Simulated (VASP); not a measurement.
## Single-point calculation at one volume of an equation of state of C

System: C (P6₃/mmc, 4 atoms in the cell).
Method: Kohn-Sham DFT of a periodic cell, PBE with D3(BJ), VASP PAW PBE potentials, recommended, no spin polarisation (VASP 6.6.1).

The structure derives from an entry of the Crystallography Open Database.

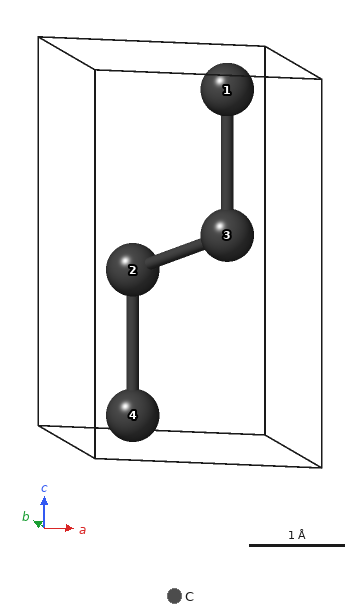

*The structure as given in the input (ball-and-stick view of the cell of the calculation, seen slightly off an axis; atoms are numbered from 1 in the order of the input). An atom can appear more than once, as a periodic image.*

INCAR:
```
SYSTEM = C
PREC     = Accurate       ! precision mode
ENCUT    = 520            ! plane-wave cutoff, eV
EDIFF    = 1E-6           ! SCF threshold, eV
ISMEAR   = 0              ! smearing method
SIGMA    = 0.02           ! smearing width, eV
LREAL    = .FALSE.        ! projectors in reciprocal space
LASPH    = .TRUE.         ! aspherical terms in the spheres
NELM     = 100            ! most SCF steps
ALGO     = Normal         ! electronic algorithm
ISIF     = 2              ! what is computed and relaxed
LWAVE    = .FALSE.        ! write WAVECAR
LCHARG   = .FALSE.        ! write CHGCAR
GGA      = PE             ! functional
IVDW     = 12             ! dispersion correction
KPAR     = 2
```

KPOINTS:
```
Automatic mesh
0
G
  10 10 6
  0 0 0
```

POSCAR:
```
C                                       
1.0
    2.4849150980     -0.0000000000     -0.0000000000
   -1.2424575490      2.1519996012      0.0000000000
   -0.0000000000     -0.0000000000      4.1347108452
  C             
     4
Direct
     0.6666666667000030    0.3333333332999970    0.9372116675863930
     0.3333333332999970    0.6666666667000030    0.4372116675863929
     0.6666666667000030    0.3333333332999970    0.5627883324136070
     0.3333333332999970    0.6666666667000030    0.0627883324136071
```

Launch command:
```bash
cat potpaw_PBE.64/C/POTCAR > POTCAR
mpirun -np 2 vasp_std > vasp.out
```

OSZICAR:
```
N       E                     dE             d eps       ncg     rms          rms(c)
DAV:   1     0.322117408874E+02    0.32212E+02   -0.87866E+03  1344   0.130E+03
DAV:   2    -0.353174223102E+02   -0.67529E+02   -0.62033E+02  1912   0.220E+02
DAV:   3    -0.376081865858E+02   -0.22908E+01   -0.22783E+01  1732   0.387E+01
DAV:   4    -0.376284562824E+02   -0.20270E-01   -0.20247E-01  1672   0.401E+00
DAV:   5    -0.376287856175E+02   -0.32934E-03   -0.32928E-03  1732   0.458E-01    0.812E+00
DAV:   6    -0.365856488891E+02    0.10431E+01   -0.68571E-01  1472   0.677E+00    0.486E+00
DAV:   7    -0.362329621888E+02    0.35269E+00   -0.79004E-01  1512   0.745E+00    0.111E+00
DAV:   8    -0.362357698765E+02   -0.28077E-02   -0.14220E-02  1696   0.103E+00    0.585E-02
DAV:   9    -0.362358610696E+02   -0.91193E-04   -0.20157E-04  1604   0.139E-01    0.274E-02
DAV:  10    -0.362359045590E+02   -0.43489E-04   -0.40756E-05  1640   0.687E-02    0.375E-03
DAV:  11    -0.362359041236E+02    0.43535E-06   -0.77892E-07  1256   0.801E-03
   1 F= -.37021357E+02 E0= -.37021357E+02  d E =-.379825E-28
```

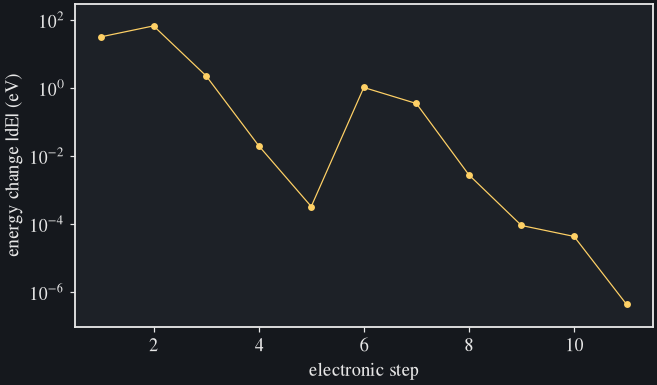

*Convergence of the self-consistent field: energy change |dE| against the electronic step.*

It takes 11 electronic steps. The density is held fixed in the first few steps, and dE rises again when its update begins.

Parts of OUTCAR:
```
SYSTEM = C
   PREC = Accurate
   ENCUT = 520
   EDIFF = 1E-6
   ISMEAR = 0
   LREAL = .FALSE.
   LASPH = .TRUE.
   NELM = 100
   ISIF = 2
   GGA = PE
   IVDW = 12
 IVDW          = 12
 VDW_S6        =  1.00000000  s6, scaling of the dipole-dipole dispersion
 VDW_S8        =  0.78750002  s8, scaling of the dipole-quadrupole dispersion
 VDW_A1        =  0.42890000  a1, scaling of the critical radii
 VDW_A2        =  4.44070005  a2, offset of the critical radii
 VDW_RADIUS    = 50.20216178  two-body interaction cutoff (in Angstroms)
 VDW_CNRADIUS  = 21.16708996  CN, coordination number cutoff (in Angstroms)

 ion  position               nearest neighbor table
   1  0.667  0.333  0.937-   4 1.53   4 1.53   4 1.53   3 1.55
   2  0.333  0.667  0.437-   3 1.53   3 1.53   3 1.53   4 1.55
   3  0.667  0.333  0.563-   2 1.53   2 1.53   2 1.53   1 1.55
   4  0.333  0.667  0.063-   1 1.53   1 1.53   1 1.53   2 1.55

  LATTYP: Found a hexagonal cell.
 ALAT       =     2.4849150980
 C/A-ratio  =     1.6639243926

  Lattice vectors:

 A1 = (   2.4849150980,   0.0000000000,   0.0000000000)
 A2 = (  -1.2424575490,   2.1519996012,   0.0000000000)
 A3 = (   0.0000000000,   0.0000000000,   4.1347108452)

Analysis of symmetry for initial positions (statically):
=====================================================================
 Subroutine PRICEL returns:
 Original cell was already a primitive cell.

 Routine SETGRP: Setting up the symmetry group for a
 hexagonal supercell.

 Subroutine GETGRP returns: Found 24 space group operations
 (whereof 12 operations were pure point group operations)
 out of a pool of 24 trial point group operations.

The static configuration has the point symmetry D_3d.
 The point group associated with its full space group is D_6h.

Analysis of symmetry for dynamics (positions and initial velocities):
=====================================================================
 Subroutine PRICEL returns:
 Original cell was already a primitive cell.

 Routine SETGRP: Setting up the symmetry group for a
 hexagonal supercell.

 Subroutine GETGRP returns: Found 24 space group operations
 (whereof 12 operations were pure point group operations)
 out of a pool of 24 trial point group operations.

The dynamic configuration has the point symmetry D_3d.
 The point group associated with its full space group is D_6h.

 Subroutine INISYM returns: Found 24 space group operations
 (whereof 12 operations are pure point group operations),
 and found     1 'primitive' translations

----------------------------------------------------------------------------------------

                                     Primitive cell

  volume of cell :      22.1105

  direct lattice vectors                    reciprocal lattice vectors
     2.484915098  0.000000000  0.000000000     0.402428236  0.232342050  0.000000000
    -1.242457549  2.151999601  0.000000000     0.000000000  0.464684101  0.000000000
     0.000000000  0.000000000  4.134710845     0.000000000  0.000000000  0.241854881

  length of vectors
     2.484915098  2.484915098  4.134710845     0.464684101  0.464684101  0.241854881

  position of ions in fractional coordinates (direct lattice)
     0.666666667  0.333333333  0.937211668
     0.333333333  0.666666667  0.437211668
     0.666666667  0.333333333  0.562788332
     0.333333333  0.666666667  0.062788332

  ion indices of the primitive-cell ions
   primitive index   ion index
                 1           1
                 2           2
                 3           3
                 4           4

----------------------------------------------------------------------------------------

 KPOINTS: Automatic mesh

Automatic generation of k-mesh.
 Grid dimensions read from file:
 generate k-points for:   10   10    6

 Generating k-lattice:

  Cartesian coordinates                     Fractional coordinates (reciprocal lattice)
     0.040242824  0.023234205  0.000000000     0.100000000 -0.000000000  0.000000000
     0.000000000  0.046468410  0.000000000     0.000000000  0.100000000  0.000000000
     0.000000000  0.000000000  0.040309147     0.000000000  0.000000000  0.166666667

  Length of vectors
     0.046468410  0.046468410  0.040309147

  Shift w.r.t. Gamma in fractional coordinates (k-lattice)
     0.000000000  0.000000000  0.000000000

 Subroutine IBZKPT returns following result:
 ===========================================

 Found     56 irreducible k-points:

 Following reciprocal coordinates:
            Coordinates               Weight
  0.000000  0.000000  0.000000      1.000000
  0.100000  0.000000  0.000000      6.000000
  0.200000  0.000000  0.000000      6.000000
  0.300000  0.000000  0.000000      6.000000
  0.400000  0.000000  0.000000      6.000000
  0.500000  0.000000  0.000000      3.000000
  0.100000  0.100000  0.000000      6.000000
  0.200000  0.100000  0.000000     12.000000
  0.300000  0.100000  0.000000     12.000000
  0.400000  0.100000  0.000000     12.000000
  0.200000  0.200000  0.000000      6.000000
  0.300000  0.200000  0.000000     12.000000
  0.400000  0.200000  0.000000      6.000000
  0.300000  0.300000  0.000000      6.000000
  0.000000  0.000000  0.166667      2.000000
  0.100000  0.000000  0.166667     12.000000
  0.200000  0.000000  0.166667     12.000000
  0.300000  0.000000  0.166667     12.000000
  0.400000  0.000000  0.166667     12.000000
  0.500000  0.000000  0.166667      6.000000
  0.100000  0.100000  0.166667     12.000000
  0.200000  0.100000  0.166667     24.000000
  0.300000  0.100000  0.166667     24.000000
  0.400000  0.100000  0.166667     24.000000
 [... further k-points ...]
   k-points           NKPTS =     56   k-points in BZ     NKDIM =     56   number of bands    NBANDS=     12
   number of dos      NEDOS =    301   number of ions     NIONS =      4
   total plane-waves  NPLWV =  10368
   dimension x,y,z NGX =    18 NGY =   18 NGZ =   32
   dimension x,y,z NGXF=    36 NGYF=   36 NGZF=   64
   ions per type =               4
   NGX,Y,Z   is equivalent  to a cutoff of  12.04, 12.04, 12.87 a.u.
   NGXF,Y,Z  is equivalent  to a cutoff of  24.08, 24.08, 25.73 a.u.
 SYSTEM =  C
   PREC   = accura    normal or accurate (medium, high low for compatibility)
   ISTART =      0    job   : 0-new  1-cont  2-samecut
   ICHARG =      2    charge: 1-file 2-atom 10-const
   ISPIN  =      1    spin polarized calculation?
   LNONCOLLINEAR =      F non collinear calculations
   LSORBIT =      F    spin-orbit coupling
   LASPH  =      T    aspherical Exc in radial PAW
   ENCUT  =  520.0 eV  38.22 Ry    6.18 a.u.   4.62  4.62  7.69*2*pi/ulx,y,z
   NELM   =    100;   NELMIN=  2; NELMDL= -5     # of ELM steps
   EDIFF  = 0.1E-05   stopping-criterion for ELM
   LREAL  =      F    real-space projection
   EDIFFG = 0.1E-04   stopping-criterion for IOM
   NSW    =      0    number of steps for IOM
   IBRION =     -1    ionic relax: 0-MD 1-quasi-New 2-CG
   NFREE  =      0    steps in history (QN), initial steepest desc. (CG)
   ISIF   =      2    stress and relaxation
   ISYM   =      2    0-nonsym 1-usesym 2-fastsym
   POTIM  = 0.5000    time-step for ionic-motion
   TEBEG  =    0.0;   TEEND  =   0.0 temperature during run
   PSTRESS=    0.0 pullay stress
   NELECT =      16.0000    total number of electrons
   NUPDOWN=      -1.0000    fix difference up-down
   EMIN   =  10.00;   EMAX   =-10.00  energy-range for DOS
   EFERMI =   0.00;   METHOD = LEGACY
   ISMEAR =     0;   SIGMA  =   0.02  broadening in eV -4-tet -1-fermi 0-gaus
   EFERMI_NEDOS =   21; number of points for ismear=-14 and -15
   IALGO  =     38    algorithm
   IMIX   =      4    mixing-type and parameters
     AMIX     =   0.40;   BMIX     =  1.00
     AMIX_MAG =   1.60;   BMIX_MAG =  1.00
  volume/ion in A,a.u.               =       5.53        37.30
  Fermi-wavevector in a.u.,A,eV,Ry     =   1.469767  2.777457 29.391515  2.160215
  Thomas-Fermi vector in A             =   2.585105
   LORBIT       =      0    0 simple, 1 ext, 2 COOP (PROOUT), +10 PAW based schemes
   GGA     = PE    functional components
   LHFCALC =     F    Hartree Fock is set to
   AEXX    =    0.0000 exact exchange contribution
   IVDW    =    12    specifies the selected vdW correction
   LEPSILON=     F    determine dielectric tensor
   LRPA    =     F    only Hartree local field effects (RPA)
 non-spin polarized calculation
 Gauss-broadening in eV      SIGMA  =   0.02
  energy-cutoff  :      520.00
  volume of cell :       22.11
 maximum number of plane-waves:       610
   NGX =  9   NGY =  9   NGZ = 15

 number of electron      15.9999993 magnetization

 Free energy of the ion-electron system (eV)
  ---------------------------------------------------
  ext. energy  EPLUGINS =         0.00000000
  ---------------------------------------------------
  free energy    TOTEN  =       -36.23590412 eV

  energy without entropy =      -36.23590412  energy(sigma->0) =      -36.23590412

 E-fermi :  10.5586     XC(G=0): -13.3752     alpha+bet :-18.1313

 val. band max:       10.4099485272   @ k =   0.0000   0.0000   0.0000
 cond. band min:      13.8506279025   @ k =   0.3000   0.3000   0.0000
 fundamental gap:      3.4406793752
 Fermi energy:        10.5586118840

 k-point     1 :       0.0000    0.0000    0.0000
  band No.  band energies     occupation
      1     -11.7430      2.00000
      2      -6.0173      2.00000
      3      -3.5870      2.00000
      4       7.2417      2.00000
      5       7.2417      2.00000
      6       9.9018      2.00000
      7      10.4099      2.00000
      8      10.4099      2.00000
      9      15.4160      0.00000
     10      15.4160      0.00000
     11      15.8338      0.00000
     12      18.8493      0.00000

 k-point     2 :       0.1000    0.0000    0.0000
  band No.  band energies     occupation
      1     -11.4901      2.00000
      2      -5.7901      2.00000
      3      -3.3501      2.00000
      4       6.0276      2.00000
      5       6.7335      2.00000
      6       9.3784      2.00000
      7       9.5283      2.00000
      8       9.9569      2.00000
      9      15.5515      0.00000
     10      16.0735      0.00000
     11      16.2610      0.00000
     12      19.6089      0.00000

 k-point     3 :       0.2000    0.0000    0.0000
  band No.  band energies     occupation
      1     -10.7356      2.00000
      2      -5.1119      2.00000
      3      -2.6642      2.00000
      4       3.3750      2.00000
      5       5.6791      2.00000
      6       7.1107      2.00000
      7       8.5094      2.00000
      8       8.9894      2.00000
      9      15.5102      0.00000
     10      17.0555      0.00000
     11      17.3768      0.00000
     12      20.7067      0.00000

 k-point     4 :       0.3000    0.0000    0.0000
  band No.  band energies     occupation
      1      -9.4956      2.00000
      2      -3.9943      2.00000
      3      -1.7139      2.00000
      4       0.5348      2.00000
      5       4.5066      2.00000
      6       4.6789      2.00000
      7       6.9945      2.00000
      8       8.0502      2.00000
      9      15.2856      0.00000
     10      17.8954      0.00000
     11      18.3442      0.00000
     12      20.1171      0.00000

 k-point     5 :       0.4000    0.0000    0.0000
  band No.  band energies     occupation
      1      -7.8263      2.00000
      2      -2.8039      2.00000
      3      -2.4753      2.00000
      4       0.1494      2.00000
      5       1.9899      2.00000
      6       4.0104      2.00000
      7       5.2843      2.00000
      8       7.4152      2.00000
      9      15.0527      0.00000
     10      18.6247      0.00000
     11      18.7213      0.00000
     12      18.9543      0.00000

 [... the levels of 18 k-points are left out ...]

 k-point    24 :       0.4000    0.1000    0.1667
  band No.  band energies     occupation
      1      -6.5636      2.00000
      2      -3.6857      2.00000
      3      -2.4005      2.00000
      4       0.2465      2.00000
      5       1.9850      2.00000
      6       3.1215      2.00000
      7       5.1372      2.00000
      8       6.1553      2.00000
      9      16.2936      0.00000
     10      16.9269      0.00000
     11      18.9476      0.00000
     12      20.1324      0.00000

 [... further k-points ...]

------------------------ aborting loop because EDIFF is reached ----------------------------------------

 Edisp (eV)   -0.78545

 E8    (eV) :    -0.2262

  FORCE on cell =-STRESS in cart. coord.  units (eV):
  Direction    XX          YY          ZZ          XY          YZ          ZX
  --------------------------------------------------------------------------------------
  -------------------------------------------------------------------------------------
  Total       1.34725     1.34725     1.42616     0.00000     0.00000     0.00000
  in kB      97.62488    97.62488   103.34245     0.00000     0.00000     0.00000
  external pressure =       99.53 kB  Pullay stress =        0.00 kB

 VOLUME and BASIS-vectors are now :
 -----------------------------------------------------------------------------
  energy-cutoff  :      520.00
  volume of cell :       22.11
      direct lattice vectors                 reciprocal lattice vectors
     2.484915098  0.000000000  0.000000000     0.402428236  0.232342050  0.000000000
    -1.242457549  2.151999601  0.000000000     0.000000000  0.464684101  0.000000000
     0.000000000  0.000000000  4.134710845     0.000000000  0.000000000  0.241854881

 POSITION                                       TOTAL-FORCE (eV/Angst)
 -----------------------------------------------------------------------------------
      1.24246      0.71733      3.87510        -0.000000     -0.000000     -0.022859
     -0.00000      1.43467      1.80774         0.000000      0.000000     -0.022859
      1.24246      0.71733      2.32697         0.000000     -0.000000      0.022859
     -0.00000      1.43467      0.25961        -0.000000      0.000000      0.022859
 -----------------------------------------------------------------------------------
    total drift:                               -0.000000      0.000000      0.000000

  FREE ENERGIE OF THE ION-ELECTRON SYSTEM (eV)
  ---------------------------------------------------
  free  energy   TOTEN  =       -37.0213571616 eV

  energy  without entropy=      -37.0213571616  energy(sigma->0) =      -37.02135716
```

CONTCAR:
```
C
   1.00000000000000
     2.4849150980000001    0.0000000000000000    0.0000000000000000
    -1.2424575490000000    2.1519996012000000    0.0000000000000000
     0.0000000000000000    0.0000000000000000    4.1347108451999999
  C
     4
Direct
     0.6666666667000030    0.3333333332999970    0.9372116675863964
     0.3333333332999970    0.6666666667000030    0.4372116675863964
     0.6666666667000030    0.3333333332999970    0.5627883324136036
     0.3333333332999970    0.6666666667000030    0.0627883324136036

  0.00000000E+00  0.00000000E+00  0.00000000E+00
  0.00000000E+00  0.00000000E+00  0.00000000E+00
  0.00000000E+00  0.00000000E+00  0.00000000E+00
  0.00000000E+00  0.00000000E+00  0.00000000E+00
```

Key numbers:

```csv
quantity,value
outcome,converged
space group (tolerance 0.01 Å),P6₃/mmc (194)
electrons treated,16
free energy,−37.0214 eV
dispersion energy,−0.7854 eV
gap on the k-point mesh,3.44 eV
pressure,9.95 GPa
largest force (length of the vector),0.023 eV/Å
hardware,"2 threads of Intel Xeon @ 2.50GHz (Skylake/Cascade Lake), 176 GiB of memory available, shared host"
wall time,8.2 s (CPU time 16 s)
peak memory,0.14 GiB
```

The cell is under a pressure of 10.0 GPa at this level, so it is not at its equilibrium volume.
